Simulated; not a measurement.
# The crystal structure of InAgTe₂

InAgTe₂, tetragonal, space group I4̄2d (No. 122); a = 6.435 Å and c = 12.750 Å. The picture shows the structure after relaxing cell and atoms with PBEsol.

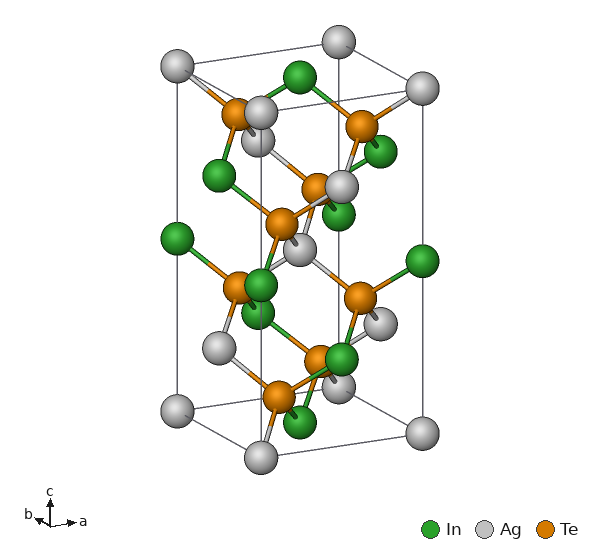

An atom on a face belongs half to this cell, one on an edge a quarter and one at a corner an eighth, since the neighbouring cells share it. That gives:

| element | place | drawn | share of each | atoms |
| --- | --- | --- | --- | --- |
| In | on an edge | 4 | 1/4 | 1 |
| In | on a face | 6 | 1/2 | 3 |
| Ag | at a corner | 8 | 1/8 | 1 |
| Ag | on a face | 4 | 1/2 | 2 |
| Ag | inside | 1 | 1 | 1 |
| Te | inside | 8 | 1 | 8 |

So the cell holds 4 In, 4 Ag and 8 Te, which is four formula units of InAgTe₂.

Its volume is 527.91 Å³ and the atoms in it weigh 1911.54 u, so the density is 1911.54 × 1.6605 / 527.91 = 6.01 g/cm³.

Cost of the run (cell relaxation, PBEsol, InAgTe2, 8 atoms, k-mesh 8×8×8, cutoff 420 eV): 5.3 s of wall time on 1 × NVIDIA GB200 (shared by up to 2 runs) with 16 threads of Arm Neoverse V2, shared host.
